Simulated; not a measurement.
# H_i (4-fold void) (+1) in a 192-atom cell of YPO4 (I4_1/amd)

Wanted: the geometry of H_i (4-fold void) at charge +1 in YPO4 (I4_1/amd), and the states that it brings. We take a cell of 192 host atoms with 1 H put in.

Main program and level: unnamed code; plane-wave PAW DFT, LDA; relaxation and single points of a defect supercell at fixed charge in a uniform background.

## (1) Set-up

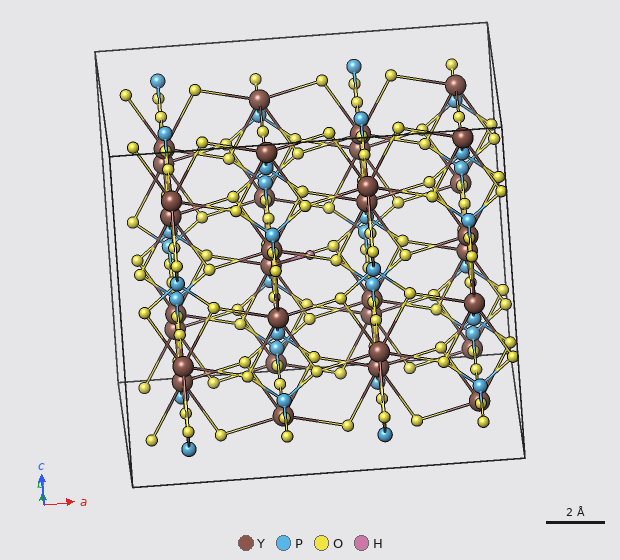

The starting structure, seen slightly off an axis (yttrium brown, phosphorus blue, oxygen yellow, hydrogen pink).

The cell holds 193 atoms: 32 Y, 32 P, 128 O and 1 H. Cell: a = 13.624 Å, b = 13.624 Å, c = 11.923 Å, α = 90.0°, β = 90.0°, γ = 90.0°. It derives from YPO4 (space group I4_1/amd). Nearest the centre at fractional (0.598, 0.375, 0.562): H193 at 0.00 Å, O115 at 1.92 Å, O129 at 1.92 Å, O137 at 1.92 Å, O181 at 1.92 Å, Y123 at 2.29 Å, Y169 at 2.29 Å, O112 at 2.73 Å. The cell carries charge +1.

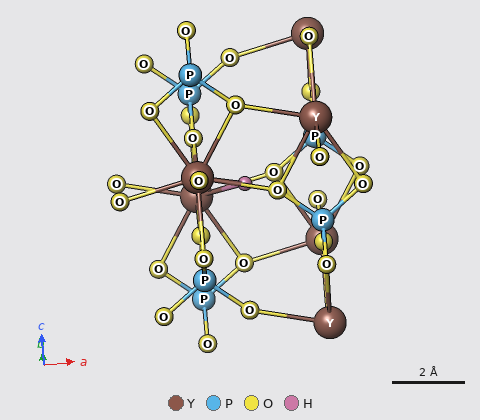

The atoms within 5 Å of the centre.

Screening for the image-charge correction: ε∞ = (3.21, 3.21, 3.63), ε0 = (8.66, 8.66, 9.87), from a response run on this crystal (DFPT, PBEsol) at that run's own cell.

The cell's shortest repeat is 11.9 Å.

## (2) Relaxing the atoms, LDA

Each atom starts 0.05 Å or so off its site in a random direction: a symmetric start keeps its symmetry, and would miss off-centre moves and Jahn–Teller distortions. Forces are taken at the zone centre alone. The cell holds 1 electron fewer than the neutral one, with a uniform background that keeps it neutral on the whole.

The input, qp1.relax_smeared/input.yaml:

```yaml
crystal:
  lattice:
    - [6.81200322, 0.0, 0.0]
    - [0.0, 6.81200322, 0.0]
    - [0.0, 0.0, 5.96132021]
  atoms:
    - { symbol: "Y", position: [0.0, 0.0, 0.0] }
    - { symbol: "Y", position: [0.5, 0.5, 0.5] }
    - { symbol: "Y", position: [0.0, 0.5, 0.25] }
    - { symbol: "Y", position: [0.5, 0.0, 0.75] }
    - { symbol: P, position: [0.0, 0.5, 0.75] }
    - { symbol: P, position: [0.5, 0.0, 0.25] }
    - { symbol: P, position: [0.0, 0.0, 0.5] }
    - { symbol: P, position: [0.5, 0.5, 0.0] }
    - { symbol: O, position: [0.0, 0.82377219, 0.33892027] }
    - { symbol: O, position: [0.5, 0.32377219, 0.83892027] }
    - { symbol: O, position: [0.17622781, 0.5, 0.58892027] }
    - { symbol: O, position: [0.67622781, 0.0, 0.08892027] }
    - { symbol: O, position: [0.32377219, 0.0, 0.08892027] }
    - { symbol: O, position: [0.82377219, 0.5, 0.58892027] }
    - { symbol: O, position: [0.0, 0.17622781, 0.33892027] }
    - { symbol: O, position: [0.5, 0.67622781, 0.83892027] }
    - { symbol: O, position: [0.32377219, 0.5, 0.16107973] }
    - { symbol: O, position: [0.82377219, 0.0, 0.66107973] }
    - { symbol: O, position: [0.0, 0.67622781, 0.91107973] }
    - { symbol: O, position: [0.5, 0.17622781, 0.41107973] }
    - { symbol: O, position: [0.0, 0.32377219, 0.91107973] }
    - { symbol: O, position: [0.5, 0.82377219, 0.41107973] }
    - { symbol: O, position: [0.17622781, 0.0, 0.66107973] }
    - { symbol: O, position: [0.67622781, 0.5, 0.16107973] }
  supercell: [2, 2, 2]
  defects:
    - { interstitial: { symbol: H, position: [0.598259, 0.375, 0.5625] } }
total_charge: 1
basis:
  ecutwfc: 420
  xc_grid: 2
hamiltonian:
  xc: lda
kpoints:
  mp_grid: { grid: [1, 1, 1] }
scf:
  occupations: { method: fermi_dirac, width: 0.01 }
  max_iter: 100
output:
  forces: true
  charged_corrections: { epsilon: [3.21, 3.21, 3.63], static_epsilon: [8.66, 8.66, 9.87] }
relax:
  f_tol: 0.01
  max_steps: 80
  random_displacement: { amplitude: 0.05, seed: 7 }
checkpoint:
  write: "../qp1.relax_smeared.run"
  compress: false
  write_wavefunctions: true
  write_every: 100000
```

Run with:

```console
$ dft run input.yaml --threads 4 --pin off --max-ram 15073MiB --backend cpu --events-out ev --progress --plain --runs-dir out
```

Numbers of over 12 decimals in the logs are rounded to 6 here.

What it wrote:

```text
[... repeated set-up lines and file paths are left out, and long positions are rounded to six places ...]
Engine: dft, aarch64-unknown-linux-gnu
Pseudopotentials: kind: paw
Pseudopotential: Y, paw, valence charge 11, recommended cutoff 420 eV (normal), Y.paw
Pseudopotential: P, paw, valence charge 5, recommended cutoff 420 eV (normal), P.paw
Pseudopotential: O, paw, valence charge 6, recommended cutoff 420 eV (normal), O.paw
Pseudopotential: H, paw, valence charge 1, recommended cutoff 420 eV (normal), H.paw
Functional definition: SPW92
  exchange = slater_x
  correlation = pw_c
Crystal: 193 atoms, lattice volume = 2213.004 Å³
Basis set: ecut = 420 eV, 43207 PW (Γ), exchange–correlation on 192×192×160 points (8 copies of the dense FFT grid, shifted against one another)
Bands: 833, of which v1, the nominal top of the filled ones, is band 640 counted from 1 (639 counted from 0)
Symmetry: 1 space group operations
k-points: 1
Non-local potential: Y, projectors of the file, l = 0: 3, l = 1: 2, l = 2: 2, l = 3: 1
Non-local potential: P, projectors of the file, l = 0: 2, l = 1: 2, l = 2: 2
Non-local potential: O, projectors of the file, l = 0: 2, l = 1: 2, l = 2: 1
Non-local potential: H, projectors of the file, l = 0: 2, l = 1: 1
PAW form: soft (Blöchl's): semilocal exchange-correlation on the pseudo side does not see the compensation charge
PAW frozen core: Y, regenerated for the run's functional, and the local potential with it (the file was generated under x = pbe(κ = 0.804, μ = 0.219515), c = pbe(β = 0.066725))
PAW frozen core: P, regenerated for the run's functional, and the local potential with it (the file was generated under x = pbe(κ = 0.804, μ = 0.219515), c = pbe(β = 0.066725))
PAW frozen core: O, regenerated for the run's functional, and the local potential with it (the file was generated under x = pbe(κ = 0.804, μ = 0.219515), c = pbe(β = 0.066725))
PAW one-centre angular grid: Y, 590 points (default); XC on 64 Gauss nodes
PAW one-centre angular grid: P, 110 points (default); XC on 64 Gauss nodes
PAW one-centre angular grid: O, 110 points (default); XC on 64 Gauss nodes
PAW one-centre angular grid: H, 110 points (default); XC on 64 Gauss nodes
Initial density: superposition of atomic densities (neutral atoms scaled as one to the charged cell's electrons: chi_scale 0, normalization atom), corrected by the library's trained network
Initial wavefunctions: pseudopotential atomic-orbital guess
Functional: x = slater, c = lda
SCF iter   1: F=—  HF=-214460.900671 eV  |F-HF|=—  |Δ(HF+E_count)|=         —  Δρ=1.52e-2  dr2=5.49e0  ethr=1.77e-3  ⟨swp⟩=6.0  Hψ=3864  notcnv=0  defer=138
preconditioner: auto → Resta (q_TF=auto, 2.490 Å⁻¹)  ε∞=3.7  [insulator: Δε(μ)=2.489 eV  Ē_g=16.658 eV  σ=0.010 eV  W_gap=1.00  n_scr=576 (ndim 8)  ℏωp=27.5 eV  f_vac=0.030  D(μ)=0.00/eV (n_scr^D=0)  ε∞_Penn≈3.7]
SCF iter   2: F=—  HF=-214459.424540 eV  |F-HF|=—  |Δ(HF+E_count)|=    1.48e0  Δρ=4.87e-3  dr2=5.60e-1  ethr=4.29e-4  ⟨swp⟩=3.0  Hψ=1352  notcnv=0  defer=188
SCF iter   3: F=—  HF=-214459.278754 eV  |F-HF|=—  |Δ(HF+E_count)|=   1.46e-1  Δρ=2.12e-3  dr2=1.17e-1  ethr=4.37e-5  ⟨swp⟩=5.0  Hψ=1044  notcnv=0  defer=188
SCF iter   4: F=—  HF=-214459.241738 eV  |F-HF|=—  |Δ(HF+E_count)|=   3.70e-2  Δρ=6.49e-4  dr2=7.96e-3  ethr=9.18e-6  ⟨swp⟩=4.0  Hψ=1451  notcnv=0  defer=188
SCF iter   5: F=—  HF=-214459.240464 eV  |F-HF|=—  |Δ(HF+E_count)|=   1.27e-3  Δρ=4.32e-4  dr2=3.52e-3  ethr=6.22e-7  ⟨swp⟩=2.0  Hψ=1256  notcnv=0  defer=188
SCF iter   6: F=—  HF=-214459.239611 eV  |F-HF|=—  |Δ(HF+E_count)|=   8.53e-4  Δρ=8.89e-5  dr2=1.69e-4  ethr=2.75e-7  ⟨swp⟩=2.0  Hψ=1253  notcnv=0  defer=188
SCF iter   7: F=—  HF=-214459.240216 eV  |F-HF|=—  |Δ(HF+E_count)|=   6.05e-4  Δρ=6.14e-5  dr2=7.16e-5  ethr=1.32e-8  ⟨swp⟩=3.0  Hψ=1507  notcnv=0  defer=188
SCF iter   8: F=—  HF=-214459.240201 eV  |F-HF|=—  |Δ(HF+E_count)|=   1.45e-5  Δρ=1.33e-5  dr2=4.51e-6  ethr=5.59e-9  ⟨swp⟩=2.0  Hψ=1238  notcnv=0  defer=188
SCF iter   9: F=-214459.240200 eV  HF=-214459.240201 eV  |F-HF|=3.62e-7  |Δ(HF+E_count)|=   3.88e-7  Δρ=5.91e-6  dr2=6.78e-7  ethr=1.95e-10  ⟨swp⟩=4.0  Hψ=2436  notcnv=0
SCF 1 converged in 9 iterations: F = -214459.240200 eV  dr2 = 6.78e-7
  greatest PAW one-centre occupation: 0.993 electrons in one spin orbital (limit 2), on the Y atom at site 147 (counted from 0), in its partial waves of l = 0
relax step   1: F+E_penalty+E_count = -214459.24020046 eV  Δ(F+E_penalty+E_count) = +0.000e0 eV  max|allowed force component| = 8.035e0 eV/Å  Δτ_max = 0.0000 Å  (9 SCF iters, dr2 threshold 2.50e-6 eV, accepted)
[... the SCF cycles and remarks between the steps are left out from here to the last step ...]
relax step   2: F+E_penalty+E_count = -214464.88113638 eV  Δ(F+E_penalty+E_count) = -5.641e0 eV  max|allowed force component| = 4.035e0 eV/Å  Δτ_max = 0.1979 Å  (7 SCF iters, dr2 threshold 1.00e-4 eV, accepted)
relax step   3: F+E_penalty+E_count = -214467.76026632 eV  Δ(F+E_penalty+E_count) = -2.879e0 eV  max|allowed force component| = 2.068e0 eV/Å  Δτ_max = 0.1950 Å  (7 SCF iters, dr2 threshold 1.00e-4 eV, accepted)
relax step   4: F+E_penalty+E_count = -214468.73986653 eV  Δ(F+E_penalty+E_count) = -9.796e-1 eV  max|allowed force component| = 8.966e-1 eV/Å  Δτ_max = 0.1919 Å  (6 SCF iters, dr2 threshold 1.00e-4 eV, accepted)
relax step   5: F+E_penalty+E_count = -214468.87592472 eV  Δ(F+E_penalty+E_count) = -1.361e-1 eV  max|allowed force component| = 4.249e0 eV/Å  Δτ_max = 0.1949 Å  (6 SCF iters, dr2 threshold 1.00e-4 eV, accepted)
relax step   6: F+E_penalty+E_count = -214469.12593272 eV  Δ(F+E_penalty+E_count) = -2.500e-1 eV  max|allowed force component| = 4.320e-1 eV/Å  Δτ_max = 0.2000 Å  (5 SCF iters, dr2 threshold 1.00e-4 eV, accepted)
relax step   7: F+E_penalty+E_count = -214469.17279704 eV  Δ(F+E_penalty+E_count) = -4.686e-2 eV  max|allowed force component| = 3.915e-1 eV/Å  Δτ_max = 0.0926 Å  (6 SCF iters, dr2 threshold 1.17e-5 eV, accepted)
relax step   8: F+E_penalty+E_count = -214469.17072215 eV  Δ(F+E_penalty+E_count) = +2.075e-3 eV  max|allowed force component| = 2.705e-1 eV/Å  Δτ_max = 0.0609 Å  (5 SCF iters, dr2 threshold 9.58e-6 eV, rejected (line search))
relax step   9: F+E_penalty+E_count = -214469.18241076 eV  Δ(F+E_penalty+E_count) = -9.614e-3 eV  max|allowed force component| = 5.535e-2 eV/Å  Δτ_max = 0.0304 Å  (7 SCF iters, accepted)
relax step  10: F+E_penalty+E_count = -214469.18500009 eV  Δ(F+E_penalty+E_count) = -2.589e-3 eV  max|allowed force component| = 5.063e-2 eV/Å  Δτ_max = 0.0319 Å  (6 SCF iters, dr2 threshold 1.91e-7 eV, accepted)
relax step  11: F+E_penalty+E_count = -214469.18494172 eV  Δ(F+E_penalty+E_count) = +5.837e-5 eV  max|allowed force component| = 6.513e-2 eV/Å  Δτ_max = 0.0237 Å  (6 SCF iters, dr2 threshold 1.60e-7 eV, rejected (line search))
relax step  12: F+E_penalty+E_count = -214469.18500015 eV  Δ(F+E_penalty+E_count) = -6.054e-8 eV  max|allowed force component| = 5.061e-2 eV/Å  Δτ_max = 0.0000 Å  (6 SCF iters, accepted)
relax step  13: F+E_penalty+E_count = -214469.18494318 eV  Δ(F+E_penalty+E_count) = +5.698e-5 eV  max|allowed force component| = 6.497e-2 eV/Å  Δτ_max = 0.0237 Å  (5 SCF iters, dr2 threshold 2.14e-6 eV, rejected (line search))
relax step  14: F+E_penalty+E_count = -214469.18567174 eV  Δ(F+E_penalty+E_count) = -6.716e-4 eV  max|allowed force component| = 2.482e-2 eV/Å  Δτ_max = 0.0116 Å  (6 SCF iters, accepted)
relax step  15: F+E_penalty+E_count = -214469.18566319 eV  Δ(F+E_penalty+E_count) = +8.555e-6 eV  max|allowed force component| = 6.195e-2 eV/Å  Δτ_max = 0.0042 Å  (5 SCF iters, dr2 threshold 1.48e-7 eV, rejected (line search))
relax step  16: F+E_penalty+E_count = -214469.18583067 eV  Δ(F+E_penalty+E_count) = -1.589e-4 eV  max|allowed force component| = 1.525e-2 eV/Å  Δτ_max = 0.0020 Å  (5 SCF iters, accepted)
relax step  17: F+E_penalty+E_count = -214469.18579140 eV  Δ(F+E_penalty+E_count) = +3.928e-5 eV  max|allowed force component| = 1.832e-2 eV/Å  Δτ_max = 0.0071 Å  (5 SCF iters, rejected (line search))
SCF iter   1: F=—  HF=-214469.185360 eV  |F-HF|=—  |Δ(HF+E_count)|=         —  Δρ=1.19e-4  dr2=1.35e-4  ethr=1.15e-7  ⟨swp⟩=5.0  Hψ=2193  notcnv=0  defer=180
SCF iter   2: F=—  HF=-214469.185343 eV  |F-HF|=—  |Δ(HF+E_count)|=   1.71e-5  Δρ=6.30e-5  dr2=3.56e-5  ethr=1.06e-8  ⟨swp⟩=2.0  Hψ=1294  notcnv=0  defer=180
SCF iter   3: F=—  HF=-214469.185927 eV  |F-HF|=—  |Δ(HF+E_count)|=   5.84e-4  Δρ=1.93e-5  dr2=6.20e-6  ethr=2.78e-9  ⟨swp⟩=2.0  Hψ=1261  notcnv=0  defer=180
SCF iter   4: F=—  HF=-214469.185926 eV  |F-HF|=—  |Δ(HF+E_count)|=   1.48e-6  Δρ=3.70e-6  dr2=2.48e-7  ethr=4.84e-10  ⟨swp⟩=3.0  Hψ=1132  notcnv=0  defer=180
SCF iter   5: F=-214469.185926 eV  HF=-214469.185926 eV  |F-HF|=5.12e-9  |Δ(HF+E_count)|=   2.33e-8  Δρ=8.69e-7  dr2=1.89e-8  ethr=7.81e-12  ⟨swp⟩=4.0  Hψ=2372  notcnv=0
SCF 18 converged in 5 iterations: F = -214469.185926 eV  dr2 = 1.89e-8
relax step  18: F+E_penalty+E_count = -214469.18592559 eV  Δ(F+E_penalty+E_count) = -9.491e-5 eV  max|allowed force component| = 9.504e-3 eV/Å  Δτ_max = 0.0035 Å  (5 SCF iters, accepted)
NSCF: frozen V_eff on 1 k-points
the band table was solved once a step of the walk had ended and its energy, with any forces and stress, was formed, with the checks that follow a solve (3217 applications of the Hamiltonian). They found nothing against the state; [...]
SCF converged after 5 iterations
Free energy (F): -214469.185926 eV
Harris-Foulkes:  -214469.185926 eV  (|F-HF|=5.12e-9)
Internal energy: -214469.185926 eV  (E = F + TS)
E sigma→0 (E₀):  -214469.185926 eV
Fermi energy:    9.822083 eV
--- Per-component energies (eV) ---
  E_band       = -4530.394619
  E_kinetic    = 35038.553416
  E_local      = -66761.391303  (includes V_loc(G=0)·N_el)
  E_nonlocal   = 9139.543989
  E_hartree    = 22702.099642
  E_xc         = -16907.821776
  E_vxc        = -20466.364662  (∫ρ·V_xc dr)
  E_paw        = -123377.602744  (= ΣΔE_a)
  E_vpaw       = -6885.267146  (= ΣTr[D̂ρ^β])
  E_aug_tail   = 0.328662  (compensation charges beyond the density's cutoff)
  E_ewald      = -74329.603756
  E_core_change = 26.707943  (= ΣΔE_core)
  E_smearing   = -0.000000  (= −TS)
  E_closure    = -0.000000  (closes the sum)
  E_deformation_potential = 16.935123  (in the stress; not in F)
  Σ components = -214469.185926   (vs F -214469.185926, Δ=0.00e0)
--- Forces (eV/Å), atoms counted from 1 ---
  atom   1  Y     -0.00009360     0.00039632     0.00051593
  atom   2  Y      0.00076849     0.00033064     0.00063150
  [... 109 atoms left out ...]
  atom 112  O      0.00022327     0.00066927    -0.00170633
  [... 2 atoms left out ...]
  atom 115  O      0.00035981     0.00049937     0.00007408
  [... 7 atoms left out ...]
  atom 123  Y     -0.00130901     0.00068310    -0.00013906
  [... 5 atoms left out ...]
  atom 129  O      0.00118313     0.00050670     0.00016000
  [... 7 atoms left out ...]
  atom 137  O      0.00070897     0.00104390    -0.00155889
  [... 4 atoms left out ...]
  atom 142  O     -0.00106598    -0.00218523    -0.00056923
  [... 26 atoms left out ...]
  atom 169  Y     -0.00215312     0.00009754     0.00124477
  [... 4 atoms left out ...]
  atom 174  P      0.00787979     0.00624243     0.00506616
  [... 6 atoms left out ...]
  atom 181  O     -0.00506306    -0.00950379     0.00037101
  [... 11 atoms left out ...]
  atom 193  H     -0.00236751     0.00274392    -0.00309918
  max |Σ_I F_I| component: 5.36e-5 eV/Å
--- Charged-cell corrections in eV (Makov–Payne, q = +1.000 e, ε = [8.660, 8.660, 9.870]) ---
  F (periodic)     = -214469.185926  (uncorrected; the corrections below are reported, never added to it)
  E_corr1          = +0.170975  (monopole, q²α_M/2ε̄L, of the cell on which ε is isotropic)
  F Makov-Payne    = -214469.014951  (F + E_corr1; no measured alignment; for a localised charge, not one spread in a band: unchecked)
  no potential alignment in this run, which stands beside a crystal: run the host's input off dft write-host-input, and read the two finished runs by dft place-levels (neither reads a slab, a wire or a sheet, whose cell leaves a vacuum)
--- Band table (eV) ---
  k-point 0: bands = ["-32.8013", "-32.7498", "-32.6597", "-32.6466", [... 825 left out ...] "16.7080", "16.7247", "16.7344", "16.7443"]
--- Relaxed structure (18 steps of the walk, 13 accepted, 0 SCFs on fresh bases) ---
  F+E_penalty+E_count = -214469.18592559 eV   max|allowed force component| = 9.504e-3 eV/Å
  atoms:
    - { symbol: Y, position: [-0.000478, -5.483814526334658e-5, 0.000204] }
    - { symbol: Y, position: [0.250341, 0.250081, 0.250088] }
    [... 109 atoms left out ...]
    - { symbol: O, position: [0.759506, 0.339420, 0.416094] }
    [... 2 atoms left out ...]
    - { symbol: O, position: [0.499781, 0.339963, 0.456168] }
    [... 7 atoms left out ...]
    - { symbol: Y, position: [0.497361, 0.249240, 0.625711] }
    [... 5 atoms left out ...]
    - { symbol: O, position: [0.498674, 0.411657, 0.668080] }
    [... 7 atoms left out ...]
    - { symbol: O, position: [0.663153, 0.273469, 0.577786] }
    [... 4 atoms left out ...]
    - { symbol: O, position: [0.765312, 0.409739, 0.711266] }
    [... 26 atoms left out ...]
    - { symbol: Y, position: [0.492635, 0.502005, 0.498772] }
    [... 4 atoms left out ...]
    - { symbol: P, position: [0.758303, 0.495296, 0.630457] }
    [... 6 atoms left out ...]
    - { symbol: O, position: [0.663025, 0.468637, 0.552944] }
    [... 11 atoms left out ...]
    - { symbol: H, position: [0.654763, 0.392771, 0.560769] }
```

The job ended after 16 min (4 threads of Arm Neoverse V1, shared host; peak memory 5.1 GiB; 64 min of CPU time).

The steps of the relaxation:

| step | energy less that of the first step (eV) | largest force component (eV/Å) |
| --- | --- | --- |
| 1 | 0.0000 | 8.0345 |
| 2 | -5.6409 | 4.0352 |
| 3 | -8.5201 | 2.0677 |
| 4 | -9.4997 | 0.8966 |
| 5 | -9.6357 | 4.2486 |
| 6 | -9.8857 | 0.4320 |
| 7 | -9.9326 | 0.3915 |
| 8 | -9.9305 | 0.2705 |
| 9 | -9.9422 | 0.0553 |
| 10 | -9.9448 | 0.0506 |
| 11 | -9.9447 | 0.0651 |
| 12 | -9.9448 | 0.0506 |
| 13 | -9.9447 | 0.0650 |
| 14 | -9.9455 | 0.0248 |
| 15 | -9.9455 | 0.0619 |
| 16 | -9.9456 | 0.0152 |
| 17 | -9.9456 | 0.0183 |
| 18 | -9.9457 | 0.0095 |

Relaxation steps 8, 11, 13, 15, 17 were tried and not accepted.

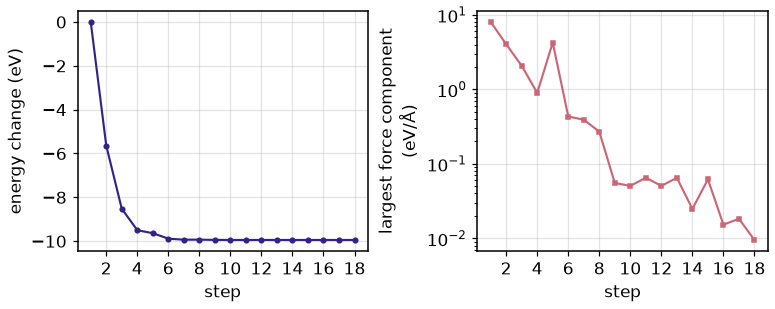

Energy and largest force along the relaxation.

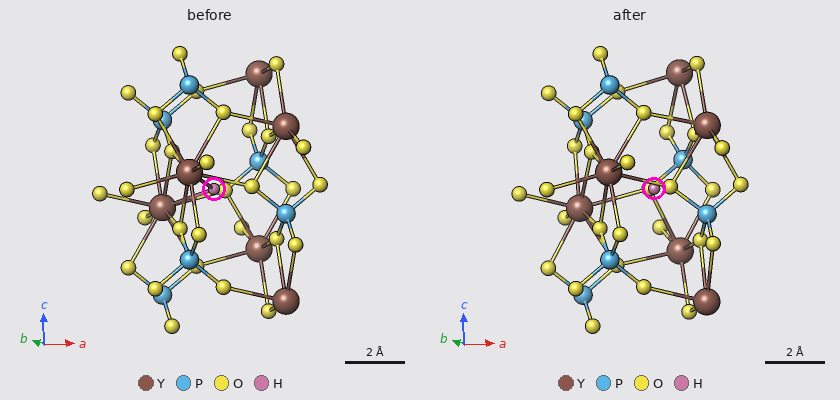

Before and after: the atoms that start within 5 Å of the centre. H193, which moves most, is ringed if it is among them.

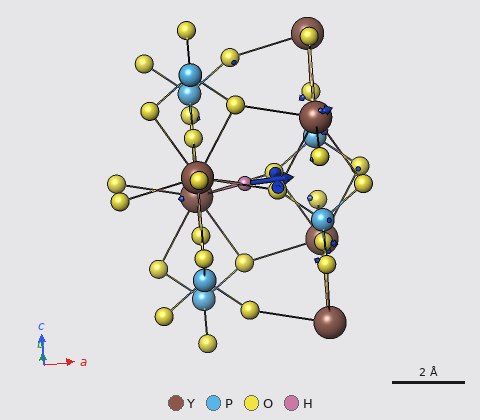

Displacements in the relaxation from the typed sites near the centre, exaggerated; the longest in the cell stands for 0.81 Å.

The atoms that moved most (Å, from the sites as typed, ahead of the random displacement):

| atom | dx | dy | dz | length |
| --- | --- | --- | --- | --- |
| H193 | 0.769 | 0.241 | -0.021 | 0.806 |
| O181 | 0.015 | -0.429 | 0.101 | 0.441 |
| O137 | 0.016 | 0.318 | -0.033 | 0.320 |
| O142 | 0.208 | -0.031 | 0.068 | 0.221 |
| P174 | 0.112 | -0.066 | 0.064 | 0.145 |
| O112 | 0.129 | 0.016 | -0.041 | 0.136 |
| O188 | -0.108 | -0.028 | -0.062 | 0.128 |
| O106 | -0.094 | 0.014 | 0.047 | 0.106 |

The largest force component ends at 0.0095 eV/Å, within the tolerance of 0.01 eV/Å. The energy fell by 9.95 eV, counted from the randomly displaced start.

Neighbours of H193 at the end:

| atom | distance (Å) |
| --- | --- |
| O181 | 1.044 |
| O137 | 1.642 |
| P174 | 2.152 |
| O112 | 2.354 |
| O142 | 2.354 |
| P128 | 2.438 |
| O129 | 2.495 |
| O115 | 2.556 |

Among the atoms that came to bonding distance: O181–H193 1.04 Å (from 1.92).

[end of part 1 of 2]

[Logs are printed without paths, hosts, clocks, repeated set-up lines and the standing remarks that a program may print on its own settings, such as how far it seeks lower states.]

[Hosts, paths, dates, database ids (printed as entryN), source tags and the programs' standing remarks are cut or masked in the printed files.]

[A defect's name tells the site on which it was built; relaxed atoms can leave that site.]

[For some hosts the program warned that the k-mesh of the response run may be too coarse for force constants and the static dielectric constant; such warnings are not shown here.]
